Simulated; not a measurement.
# MgB2 (P6/mmm): coupling and resistivity by level of theory

Aim: compare λ and ρ(T) of MgB2 (P6/mmm) across functionals, potentials and cells. The first relaxation steps of the session are not shown, so no cell shown is the starting entry, unless a step says so.

Main program and level: unnamed code; DFT PBE, scalar-relativistic, plane waves, PAW; PAW set soft_1, in the first sound run; inputs show where later runs differ.

The experiments to compare with:

For MgB2 (phase-pure sintered polycrystalline pellet; superconductivity not completely suppressed at 9 T), “Heat Capacity of MgB2: Evidence for Moderately Strong Coupling Behavior” (2001, arxiv:cond-mat/0102432) gives, by relaxation calorimetry in 9 T field: Sommerfeld coefficient γ (linear heat capacity term from cP/T versus T^2 at 9 T) 3.1 ± 0.1 mJ/(mol K²).

**1. The cell after earlier relaxation steps**

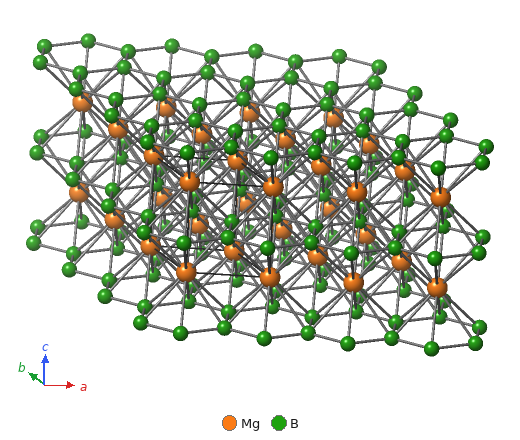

Start, viewed slightly off an axis; magnesium orange, boron green. 3×3×1 cells are drawn. Some periodic images of atoms are drawn too.

As a file:

```cif
data_structure
_symmetry_space_group_name_H-M 'P 1'
_symmetry_Int_Tables_number 1
_cell_length_a 3.0784
_cell_length_b 3.0784
_cell_length_c 3.5139
_cell_angle_alpha 90.000
_cell_angle_beta 90.000
_cell_angle_gamma 120.000
_cell_volume 28.84
loop_
_atom_site_label
_atom_site_type_symbol
_atom_site_fract_x
_atom_site_fract_y
_atom_site_fract_z
_atom_site_occupancy
Mg1 Mg 0.00000 0.00000 0.00000 1
B2 B 0.33333 0.66667 0.50000 1
B3 B 0.66667 0.33333 0.50000 1
```

**2. Relaxing tightly for phonons**

Residual forces and stress shift phonon frequencies, so the cell is relaxed again, with tight thresholds and the mesh and smearing of this input. Earlier relaxation steps are not shown.

input.yaml reads:

```yaml
crystal:
  lattice:
    - [3.0783845877, 0.0, 0.0]
    - [-1.5391922939, 2.6659592556, 0.0]
    - [0.0, 0.0, 3.5139457496]
  atoms:
    - { symbol: Mg, position: [0.0, 0.0, 0.0] }
    - { symbol: B, position: [0.3333333333, 0.6666666667, 0.5] }
    - { symbol: B, position: [0.6666666667, 0.3333333333, 0.5] }
kpoints:
  mp_grid: { grid: [12, 12, 8] }
hamiltonian:
  xc: pbe
  pseudopotentials: { kind: paw, paw: { folder: soft_1 } }
scf:
  occupations: { method: methfessel_paxton, width: 0.2 }
output:
  forces: true
  stress: true
  eigenvalues: true
relax:
  adjacent_minimum: "off"
  f_tol: 0.001
  max_steps: 60
  cell: { stress_tol: 0.01 }
```

The run is started by

```
$ dft run input.yaml --threads 16 --pin off --max-ram 92160MiB --backend cuda --events-out ev --progress --plain --runs-dir out --max-vram 78GiB
```

Numbers of over 12 decimals in the logs are rounded to 6 here.

Output:

```text
[the first part of the log is left out]
  E_vxc        = -112.401483  (∫ρ·V_xc dr)
  E_paw        = -456.756420  (= ΣΔE_a)
  E_vpaw       = -47.531196  (= ΣTr[D̂ρ^β])
  E_aug_tail   = -0.000172  (compensation charges beyond the density's cutoff)
  E_ewald      = -1007.139770
  E_smearing   = -0.001444  (= −TS)
  E_closure    = -0.000000  (closes the sum)
  Σ components = -2236.022292   (vs F -2236.022292, Δ=0.00e0)
--- Forces (eV/Å), atoms counted from 1 ---
  atom   1  Mg     0.00000000     0.00000000     0.00000000
  atom   2  B     -0.00000000    -0.00000000     0.00000000
  atom   3  B      0.00000000     0.00000000     0.00000000
  max |Σ_I F_I| component: 9.25e-18 eV/Å
--- Stress (GPa, compression-positive) ---
       -0.005517      -0.000000       0.000000
       -0.000000      -0.005517       0.000000
        0.000000       0.000000       0.004174
  P = ⅓ Tr σ = -0.0023 GPa (-0.023 kbar)
--- Band table (eV; the first three rows and the last of 95) ---
  k-point 0: bands = ["-65.9013", "-32.6498", "-32.6498", "-32.6352", "-3.1906", "6.3205", "9.6265", "9.6265", "10.9344", "15.5890", "15.5890", "17.3902"]
  k-point 1: bands = ["-65.9012", "-32.6497", "-32.6497", "-32.6364", "-3.0550", "5.3520", "9.6778", "9.6778", "12.2197", "15.6335", "15.6335", "17.3667"]
  k-point 2: bands = ["-65.9011", "-32.6495", "-32.6495", "-32.6391", "-2.6752", "3.7311", "9.8069", "9.8069", "14.7801", "15.7465", "15.7465", "17.3101"]
  k-point 94: bands = ["-65.8971", "-32.6771", "-32.6771", "-32.6354", "2.8839", "2.8839", "4.0762", "7.2506", "7.2506", "12.8538", "20.9509", "21.2089"]
--- Relaxed structure (2 steps of the walk, 2 accepted, 1 SCFs on fresh bases) ---
  F+E_penalty+E_count = -2236.02229226 eV   max|allowed force component| = 1.850e-16 eV/Å   (the final SCF, on the basis selected at the relaxed cell)
  cell:  # Å, volume = 28.8405 Å³
    - [3.078140, 2.8865283023203147e-11, 0.0]
    - [-1.539070, 2.665748, 0.0]
    - [0.0, 0.0, 3.514760]
  atoms:
    - { symbol: Mg, position: [0, 0, 0.0] }
    - { symbol: B, position: [0.333333, 0.666667, 0.5] }
    - { symbol: B, position: [0.666667, 0.333333, 0.5] }
```

Elapsed: 2 s, on 1 × NVIDIA GB200 with 16 threads of Arm Neoverse V2, shared host; peak memory 0.98 GiB.

Little changed from the start: no atom moved by 0.005 Å and no cell edge by 0.1 %.

This step gave:

```
pressure          : -0.002287 GPa
volume per atom   : 9.614 Å³/atom
metallic on mesh  : yes
gap on the k-mesh : 0 eV
```

The largest force is now zero by symmetry and the largest stress component 0.0055 GPa.

**3. Relaxing tightly for phonons (LDA, PAW)**

The cell is relaxed at this level, with tight thresholds.

This step: DFT LDA, scalar-relativistic, plane waves, PAW; PAW set soft_1.

input.yaml: that of step 2 with these lines changed.

```diff
@@ -12,4 +12,4 @@
 hamiltonian:
-  xc: pbe
-  pseudopotentials: { kind: paw, paw: { folder: soft_1 } }
+  xc: lda
+  pseudopotentials: { kind: paw, paw: { folder: soft_1 }, xc_functional: pbe }
 scf:
```

Output:

```text
[the first part of the log is left out]
  E_paw        = -423.438931  (= ΣΔE_a)
  E_vpaw       = -48.807740  (= ΣTr[D̂ρ^β])
  E_aug_tail   = -0.000115  (compensation charges beyond the density's cutoff)
  E_ewald      = -1022.700862
  E_core_change = 0.242148  (= ΣΔE_core)
  E_smearing   = -0.000524  (= −TS)
  E_closure    = 0.000000  (closes the sum)
  Σ components = -2201.599177   (vs F -2201.599177, Δ=0.00e0)
[...]
--- Stress (GPa, compression-positive) ---
       -0.000618       0.000000       0.000000
       -0.000000      -0.000618       0.000000
        0.000000       0.000000      -0.000988
  P = ⅓ Tr σ = -0.0007 GPa (-0.007 kbar)
--- Band table (eV; the first three rows and the last of 95) ---
[...]
--- Relaxed structure (6 steps of the walk, 6 accepted, 2 SCFs on fresh bases) ---
[...]
cell:  # Å, volume = 27.5474 Å³
    - [3.039825, 2.8505982734348453e-11, 0.0]
    - [-1.519913, 2.632566, 0.0]
    - [0.0, 0.0, 3.442332]
  atoms:
    - { symbol: Mg, position: [0, 0, 0.0] }
    - { symbol: B, position: [0.333333, 0.666667, 0.500000] }
    - { symbol: B, position: [0.666667, 0.333333, 0.500000] }
```

Wall time 4.1 s (1 × NVIDIA GB200 with 16 threads); peak memory 0.98 GiB.

Step by step:

| step | energy less that of the first step (eV) | largest force component (eV/Å) | pressure (GPa) | volume (Å³) |
| --- | --- | --- | --- | --- |
| 1 | 0.0000 | 0.0000 | -6.62 | 28.84 |
| 2 | -0.0248 | 0.0000 | -2.33 | 27.96 |
| 3 | -0.0281 | 0.0000 | 0.18 | 27.53 |
| 4 | -0.0281 | 0.0000 | 0.00 | 27.55 |
| 5 | -0.0281 | 0.0000 | 0.00 | 27.55 |
| 6 | -0.0273 | 0.0000 | -0.04 | 27.55 |
| 7 | -0.0273 | 0.0000 | 0.00 | 27.55 |
| 8 | -0.0273 | 0.0000 | 0.00 | 27.55 |

The log counts 2 steps on a newly chosen plane-wave basis, not all of them marked here; energy and pressure can jump at such steps.

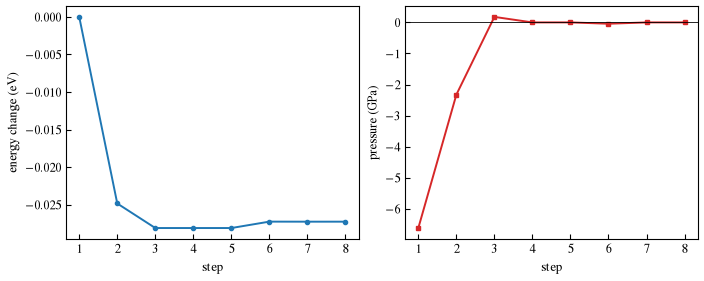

Energy and pressure along the relaxation.

| conventional cell, symmetrised | before | after | change |
| --- | --- | --- | --- |
| a (Å) | 3.078 | 3.040 | -1.3 % |
| b (Å) | 3.078 | 3.040 | -1.3 % |
| c (Å) | 3.514 | 3.442 | -2.0 % |
| volume (Å³/atom) | 9.61 | 9.18 | -4.5 % |

The relaxed structure:

```
Mg B
1.0
     3.03983    0.00000    0.00000
    -1.51991    2.63257    0.00000
     0.00000    0.00000    3.44233
Mg B
1 2
Direct
  0.00000 0.00000 0.00000
  0.33333 0.66667 0.50000
  0.66667 0.33333 0.50000
```

Numbers from this step:

```yaml
pressure: -7.41e-4 GPa
volume_per_atom: 9.182 Å³/atom
```

The largest force is now zero by symmetry and the largest stress component 9.9e-4 GPa, small enough for phonons.

[end of part 1 of 5]

[Logs are printed without paths, hosts, clocks, repeated set-up lines and the standing remarks that a program may print on its own settings, such as how far it seeks lower states.]

[Hosts, paths, dates, database ids (printed as entryN), source tags and the programs' standing remarks are cut or masked in the printed files.]
